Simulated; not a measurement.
# A convergence test on InS (Pnnm): k mesh of the density

How far can the k mesh of the density be lowered for the gap of InS (Pnnm)?

Method: DFT, LDA, plane waves, PAW.

The database entry behind the starting cell differs from later determinations by our own check (old, unrefined inner coordinates), so it need not match the best structure at ambient conditions.

### Step 1. The structure

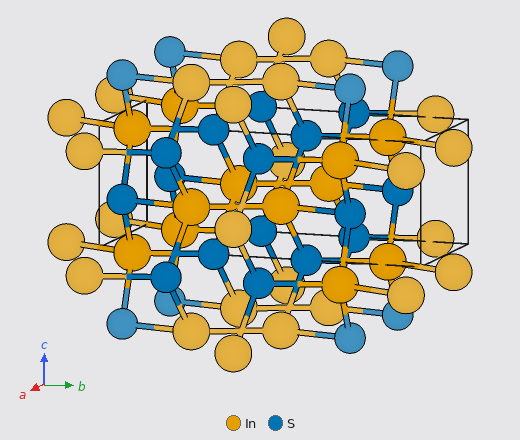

The cell as given, slightly off an axis (indium orange, sulfur blue). 2×1×1 cells are drawn. Some periodic images of atoms are drawn too.

The cell and positions come from the Crystallography Open Database and are kept as given unless a step says otherwise. The default PAW set here is soft_2. Its files were made with PBE.

### Step 2. k mesh of the density: 2×1×2

input.yaml reads:

```yaml
crystal:
  lattice:
    - [4.443, 0.0, 0.0]
    - [0.0, 10.642, 0.0]
    - [0.0, 0.0, 3.94]
  atoms:
    - { symbol: In, position: [0.125, 0.121, 0.0] }
    - { symbol: In, position: [0.875, 0.879, 0.0] }
    - { symbol: In, position: [0.625, 0.379, 0.5] }
    - { symbol: In, position: [0.375, 0.621, 0.5] }
    - { symbol: S, position: [0.995, 0.355, 0.0] }
    - { symbol: S, position: [0.005, 0.645, 0.0] }
    - { symbol: S, position: [0.495, 0.145, 0.5] }
    - { symbol: S, position: [0.505, 0.855, 0.5] }
kpoints:
  mp_grid: { grid: [2, 1, 2] }
  band_path:
    path:
      - [0.0, 0.0, 0.0]
      - [0.5, 0.0, 0.0]
      - [0.5, 0.5, 0.0]
      - [0.0, 0.5, 0.0]
      - [0.0, 0.0, 0.5]
      - [0.5, 0.0, 0.5]
      - [0.5, 0.5, 0.5]
      - [0.0, 0.5, 0.5]
      - [0.4, 0.0, 0.0]
      - [0.0, 0.3, 0.0]
    npoints: 1
hamiltonian:
  xc: lda
scf:
  occupations: { method: fixed }
  n_extra_bands: 6
output:
  eigenvalues: true
```

Started as:

```bash
> dft run input.yaml --threads 3 --pin off --max-ram 92160MiB --backend cuda --events-out ev --progress --plain --runs-dir out --devices 1 --max-vram 13GiB
```

Numbers of over 12 decimals in the logs are rounded to 6 here.

Log:

```text
scf.n_extra_bands = 6 over 38 filled bands (N_el = 76.0): the run solves 44 bands
GPUs: using 1 of 1 available (devices: 1).
Engine: dft, x86_64-unknown-linux-gnu
Pseudopotentials: kind: paw
Pseudopotential: In, paw, valence charge 13, recommended cutoff 420 eV (normal), In.paw
Pseudopotential: S, paw, valence charge 6, recommended cutoff 420 eV (normal), S.paw
Functional definition: SPW92
  exchange = slater_x
  correlation = pw_c
concurrent solve slots: 2 of 3 are kept, ahead of what memory takes: no pass of the eigensolver takes more rounds on 2
device memory: the entry about to start is reckoned to put 2.2 GiB on a device that reports 46.9 GiB free (of which the cap on the GPU budget leaves the run 13.0 GiB)
GPU FFT provider: cuFFT
GPU libraries: cuBLAS 13.8.2, cuFFT 12.4.0, cuSOLVER 12.3.4
Crystal: 8 atoms, lattice volume = 186.293 Å³
Basis set: ecut = 420 eV, 3645 PW (Γ)
Bands: 44, of which v1, the nominal top of the filled ones, is band 38 counted from 1 (37 counted from 0)
Symmetry: 8 space group operations
Space group: Pnnm (ITA 58), of the structure as read, at distance tolerance 5.7e-5 Å
k-points: 4
Non-local potential: In, projectors of the file, l = 0: 2, l = 1: 2, l = 2: 2, l = 3: 2
Non-local potential: S, projectors of the file, l = 0: 2, l = 1: 2, l = 2: 2
PAW form: soft (Blöchl's): semilocal exchange-correlation on the pseudo side does not see the compensation charge
PAW frozen core: In, regenerated for the run's functional, and the local potential with it (the file was generated under x = pbe(κ = 0.804, μ = 0.219515), c = pbe(β = 0.066725))
PAW frozen core: S, regenerated for the run's functional, and the local potential with it (the file was generated under x = pbe(κ = 0.804, μ = 0.219515), c = pbe(β = 0.066725))
PAW one-centre angular grid: In, 590 points (default); XC on 64 Gauss nodes
PAW one-centre angular grid: S, 110 points (default); XC on 64 Gauss nodes
Initial density: superposition of atomic densities (neutral atoms: chi_scale 0, normalization atom), corrected by the library's trained network
Initial wavefunctions: pseudopotential atomic-orbital guess
GPU buffer pool allocated for 58320 grid points (all kernels)
GPU transforms: local potential and band sums: pruned to the plane-wave sphere, on 30×72×27
Functional: x = slater, c = lda
SCF iter   1: F=—  HF=-25310.687917 eV  |F-HF|=—  |Δ(HF+E_count)|=         —  Δρ=9.84e-3  dr2=1.65e-1  ethr=1.77e-3  ⟨swp⟩=5.0  Hψ=558  notcnv=0  defer=16
preconditioner: auto → Resta (q_TF=auto, 2.350 Å⁻¹)  ε∞=4.4  [insulator: Δε(μ)=1.439 eV  Ē_g=12.789 eV  n_scr=42 (ndim 8)  ℏωp=23.7 eV  f_vac=0.000  ε∞_Penn≈4.4]
SCF iter   2: F=—  HF=-25310.646134 eV  |F-HF|=—  |Δ(HF+E_count)|=   4.18e-2  Δρ=4.24e-3  dr2=2.55e-2  ethr=2.18e-4  ⟨swp⟩=2.8  Hψ=279  notcnv=0  defer=16
SCF iter   3: F=—  HF=-25310.638618 eV  |F-HF|=—  |Δ(HF+E_count)|=   7.52e-3  Δρ=7.47e-4  dr2=8.51e-4  ethr=3.36e-5  ⟨swp⟩=3.0  Hψ=327  notcnv=0  defer=16
SCF iter   4: F=—  HF=-25310.638547 eV  |F-HF|=—  |Δ(HF+E_count)|=   7.15e-5  Δρ=1.33e-4  dr2=3.05e-5  ethr=1.12e-6  ⟨swp⟩=2.0  Hψ=221  notcnv=0  defer=16
SCF iter   5: F=—  HF=-25310.638560 eV  |F-HF|=—  |Δ(HF+E_count)|=   1.30e-5  Δρ=4.13e-5  dr2=2.88e-6  ethr=4.01e-8  ⟨swp⟩=2.0  Hψ=320  notcnv=0  defer=12
SCF iter   6: F=—  HF=-25310.638560 eV  |F-HF|=—  |Δ(HF+E_count)|=   4.37e-7  Δρ=6.93e-6  dr2=1.05e-7  ethr=3.79e-9  ⟨swp⟩=2.5  Hψ=329  notcnv=0  defer=12
SCF iter   7: F=-25310.638560 eV  HF=-25310.638560 eV  |F-HF|=5.17e-10  |Δ(HF+E_count)|=   2.76e-8  Δρ=1.41e-6  dr2=4.84e-9  ethr=1.32e-10  ⟨swp⟩=8.8  Hψ=569  notcnv=0
SCF 1 converged in 7 iterations: F = -25310.638560 eV  dr2 = 4.84e-9
[...]
device memory: the entry about to start is reckoned to put 2.3 GiB on a device that reports 44.9 GiB free (of which the cap on the GPU budget leaves the run 13.0 GiB)
NSCF: frozen V_eff on 10 k-points
SCF converged after 7 iterations
Free energy (F): -25310.638560 eV
Harris-Foulkes:  -25310.638560 eV  (|F-HF|=5.17e-10)
Internal energy: -25310.638560 eV  (E = F + TS)
E sigma→0 (E₀):  -25310.638560 eV
Fermi energy:    7.195972 eV
--- Per-component energies (eV) ---
  E_band       = -176.989669
  E_kinetic    = 1400.661662
  E_local      = -5328.609602  (includes V_loc(G=0)·N_el)
  E_nonlocal   = 1600.549028
  E_hartree    = 2070.150368
  E_xc         = -1237.643215
  E_vxc        = -753.463072  (∫ρ·V_xc dr)
  E_paw        = -18337.760675  (= ΣΔE_a)
  E_vpaw       = -1236.428687  (= ΣTr[D̂ρ^β])
  E_aug_tail   = 0.000107  (compensation charges beyond the density's cutoff)
  E_ewald      = -5479.737168
  E_core_change = 1.750936  (= ΣΔE_core)
  E_smearing   = -0.000000  (= −TS)
  E_closure    = 0.000000  (closes the sum)
  Σ components = -25310.638560   (vs F -25310.638560, Δ=0.00e0)
--- Band table (eV) ---
  k-point 0: bands = [... 34 lower, 5.7274, 6.2017, 6.3573, 6.5007, 8.6406, 9.7834, 10.5325, 10.8181, ... 2 higher]
  k-point 1: bands = [... 34 lower, 6.3961, 6.3961, 6.5821, 6.5821, 9.3304, 9.3304, 10.2008, 10.2008, ... 2 higher]
  k-point 2: bands = [... 34 lower, 6.7202, 6.7202, 7.1960, 7.1960, 9.2279, 9.2279, 10.4702, 10.4702, ... 2 higher]
  k-point 3: bands = [... 34 lower, 4.8757, 4.8757, 5.4964, 5.4964, 9.4988, 9.4988, 11.2220, 11.2220, ... 2 higher]
```

The job ended after 6.5 s (1 × NVIDIA H100 80GB HBM3 (shared by 6 runs) with 3 threads of AMD EPYC 7R13 (Zen 3), shared host; peak memory 0.92 GiB; 3.5 s of CPU time).

This step gave:

```
gap                  : 0.5089 eV
valence top at       : k = (0.400, 0.000, 0.000)
conduction bottom at : k = (0.000, 0.300, 0.000)
least direct gap     : 1.293 eV
```

The gap is indirect, with the least direct gap 0.78 eV higher.

### Step 3. k mesh of the density: 4×2×4

input.yaml: that of step 2 with these lines changed.

```diff
@@ -15,3 +15,3 @@
 kpoints:
-  mp_grid: { grid: [2, 1, 2] }
+  mp_grid: { grid: [4, 2, 4] }
   band_path:
```

Log:

```text
[...]
GPUs: using 1 of 1 available (devices: 1).
[...]
GPU FFT provider: cuFFT
GPU libraries: cuBLAS 13.8.2, cuFFT 12.4.0, cuSOLVER 12.3.4
Crystal: 8 atoms, lattice volume = 186.293 Å³
Basis set: ecut = 420 eV, 3645 PW (Γ)
Bands: 44, of which v1, the nominal top of the filled ones, is band 38 counted from 1 (37 counted from 0)
[... 1 set-up line as in the run before ...]
[...]
k-points: 18 of 32
[...]
--- Band table (eV; the first three rows and the last of 18) ---
  k-point 0: bands = [... 34 lower, 5.6699, 6.1617, 6.2842, 6.5082, 8.6197, 9.7728, 10.5292, 10.8025, ... 2 higher]
  k-point 1: bands = [... 34 lower, 5.9933, 6.2324, 6.2937, 6.4848, 9.6354, 9.8627, 10.0691, 10.8244, ... 2 higher]
  k-point 2: bands = [... 34 lower, 6.3613, 6.3613, 6.5656, 6.5656, 9.3292, 9.3292, 10.1881, 10.1881, ... 2 higher]
  k-point 17: bands = [... 34 lower, 4.7072, 4.7072, 6.4602, 6.4602, 8.3556, 8.3556, 11.4081, 11.4081, ... 2 higher]
[key lines of the parts left out:]
SCF converged after 7 iterations
Free energy (F): -25310.959558 eV
Fermi energy:    7.329735 eV
```

The job ended after 8.8 s (1 × NVIDIA H100 80GB HBM3 (shared by 6 runs) with 3 threads; peak memory 0.92 GiB; 4.7 s of CPU time).

This step gave:

* gap: 0.5139 eV
* valence top at: k = (0.400, 0.000, 0.000)
* conduction bottom at: k = (0.000, 0.300, 0.000)
* least direct gap: 1.280 eV

The gap is 0.514 eV, +0.005 eV from the run before at this level.

### Step 4. k mesh of the density: 6×2×6 (the default)

input.yaml, the sections that differ from step 3:

```yaml
kpoints:
  mp_grid: { grid: [6, 2, 6] }
  band_path:
    path:
      - [[0.0, 0.0, 0.0], [0.5, 0.0, 0.0], [0.5, 0.5, 0.0], [0.0, 0.5, 0.0], [0.0, 0.0, 0.0], [0.0, 0.0, 0.5], [0.5, 0.0, 0.5], [0.5, 0.5, 0.5], [0.0, 0.5, 0.5], [0.0, 0.0, 0.5]]
      - [[0.5, 0.0, 0.0], [0.5, 0.0, 0.5]]
      - [[0.0, 0.5, 0.0], [0.0, 0.5, 0.5]]
      - [[0.5, 0.5, 0.0], [0.5, 0.5, 0.5]]
    npoints: 10
scf:
  occupations: { method: fermi_dirac, width: 0.02 }
  n_extra_bands: 6
output:
  eigenvalues: true
  write_density: true
  write_potential: true
  elf: true
  volumetric_format: npy
# crystal, hamiltonian: as in step 3
```

Log:

```text
[...]
GPUs: using 1 of 1 available (devices: 1).
[...]
GPU FFT provider: cuFFT
GPU libraries: cuBLAS 13.8.2, cuFFT 12.4.0, cuSOLVER 12.3.4
Crystal: 8 atoms, lattice volume = 186.293 Å³
Basis set: ecut = 420 eV, 3645 PW (Γ)
Bands: 44, of which v1, the nominal top of the filled ones, is band 38 counted from 1 (37 counted from 0)
[... 1 set-up line as in the run before ...]
[...]
k-points: 32 of 72
[...]
--- Band table (eV; the first three rows and the last of 32) ---
  k-point 0: bands = [... 34 lower, 5.6676, 6.1623, 6.2814, 6.5090, 8.6200, 9.7731, 10.5295, 10.8022, ... 2 higher]
  k-point 1: bands = [... 34 lower, 5.9191, 6.2128, 6.2696, 6.4165, 9.1619, 9.8203, 10.6969, 10.9972, ... 2 higher]
  k-point 2: bands = [... 34 lower, 6.1263, 6.1964, 6.2851, 6.7375, 9.3516, 9.9335, 10.1076, 10.7083, ... 2 higher]
  k-point 31: bands = [... 34 lower, 4.7062, 4.7062, 6.4606, 6.4606, 8.3560, 8.3560, 11.4077, 11.4077, ... 2 higher]
[key lines of the parts left out:]
SCF converged after 6 iterations
Free energy (F): -25310.964452 eV
Fermi energy:    7.894236 eV
```

It took 8.7 s on 1 × NVIDIA H100 80GB HBM3 (shared by 6 runs) with 3 threads; peak memory 1 GiB.

Numbers from this step:

```
gap                  : 0.5130 eV
valence top at       : k = (0.400, 0.000, 0.000)
conduction bottom at : k = (0.000, 0.300, 0.000)
least direct gap     : 1.280 eV
```

The gap is 0.513 eV, −0.001 eV from the run before at this level.

### Step 5. k mesh of the density: 8×4×8

input.yaml, the sections that differ from step 4:

```yaml
kpoints:
  mp_grid: { grid: [8, 4, 8] }
  band_path:
    path:
      - [0.0, 0.0, 0.0]
      - [0.5, 0.0, 0.0]
      - [0.5, 0.5, 0.0]
      - [0.0, 0.5, 0.0]
      - [0.0, 0.0, 0.5]
      - [0.5, 0.0, 0.5]
      - [0.5, 0.5, 0.5]
      - [0.0, 0.5, 0.5]
      - [0.4, 0.0, 0.0]
      - [0.0, 0.3, 0.0]
    npoints: 1
scf:
  occupations: { method: fixed }
  n_extra_bands: 6
output:
  eigenvalues: true
# crystal, hamiltonian: as in step 4
```

Log:

```text
[...]
GPUs: using 1 of 1 available (devices: 1).
[...]
GPU FFT provider: cuFFT
GPU libraries: cuBLAS 13.8.2, cuFFT 12.4.0, cuSOLVER 12.3.4
Crystal: 8 atoms, lattice volume = 186.293 Å³
Basis set: ecut = 420 eV, 3645 PW (Γ)
Bands: 44, of which v1, the nominal top of the filled ones, is band 38 counted from 1 (37 counted from 0)
[... 1 set-up line as in the run before ...]
[...]
k-points: 75 of 256
[...]
--- Band table (eV; the first three rows and the last of 75) ---
  k-point 0: bands = [... 34 lower, 5.6676, 6.1624, 6.2812, 6.5092, 8.6193, 9.7737, 10.5295, 10.8022, ... 2 higher]
  k-point 1: bands = [... 34 lower, 5.8386, 6.2136, 6.2237, 6.4600, 8.9523, 9.8035, 10.6474, 11.2497, ... 2 higher]
  k-point 2: bands = [... 34 lower, 5.9933, 6.2309, 6.2946, 6.4847, 9.6350, 9.8638, 10.0693, 10.8250, ... 2 higher]
  k-point 74: bands = [... 34 lower, 4.7063, 4.7063, 6.4601, 6.4601, 8.3562, 8.3562, 11.4073, 11.4073, ... 2 higher]
[key lines of the parts left out:]
SCF converged after 7 iterations
Free energy (F): -25310.975477 eV
Fermi energy:    7.542801 eV
```

Elapsed: 13 s, on 1 × NVIDIA H100 80GB HBM3 (shared by 6 runs) with 3 threads; peak memory 0.94 GiB.

This step gave:

```
gap                  : 0.5136 eV
valence top at       : k = (0.400, 0.000, 0.000)
conduction bottom at : k = (0.000, 0.300, 0.000)
least direct gap     : 1.281 eV
```

The gap is 0.514 eV, +0.001 eV from the run before at this level.

### Step 6. The series

Differences are against the last row; a negative gap means that bands overlap, and a run with a band path holds that path's time. Times are wall times on 1 × NVIDIA H100 80GB HBM3 (shared by 6 runs) with 3 threads of AMD EPYC 7R13 (Zen 3), shared host, good to a factor of about two.

| k mesh of the density | gap (eV) | direct gap (eV) | gap error (eV) | energy error (meV/atom) | irreducible k | time |
| --- | --- | --- | --- | --- | --- | --- |
| 2×1×2 | 0.509 | 1.293 | −0.005 | +42.1 | 4 | 6.5 s |
| 4×2×4 | 0.514 | 1.280 | +0.0003 | +2.0 | 18 | 8.8 s |
| 6×2×6 | 0.513 | 1.280 | −0.001 | +1.4 | 32 | 8.7 s |
| 8×4×8 | 0.514 | 1.281 | +0.000 | +0.0 | 75 | 13 s |

### Step 7. Outcome

```yaml
2x1x2: 0.509 eV
4x2x4: 0.514 eV
6x2x6: 0.513 eV
8x4x8: 0.514 eV
```

The gap holds to 0.02 eV from 2×1×2 on, the cheapest setting tried. At 2×1×2 the gap is off by −0.005 eV and the energy by +42 meV/atom. The gap is read over the mesh and added points near the edges, so meshes differ mainly through the density and, for a hybrid, the exchange operator.

[Paths, hosts, dates, memory and timing lines, banners, echoed tables and standing remarks are left out of the program output.]

[Logs are printed without paths, hosts, clocks, repeated set-up lines and the standing remarks that a program may print on its own settings, such as how far it seeks lower states.]

[Runs of the session that timed out or met a known fault of the program may be left out.]

[Cells called generated may have been cut or substituted from an entry of the Crystallography Open Database or the Materials Project.]

[Hosts, paths, dates, database ids (printed as entryN), source tags and the programs' standing remarks are cut or masked in the printed files.]
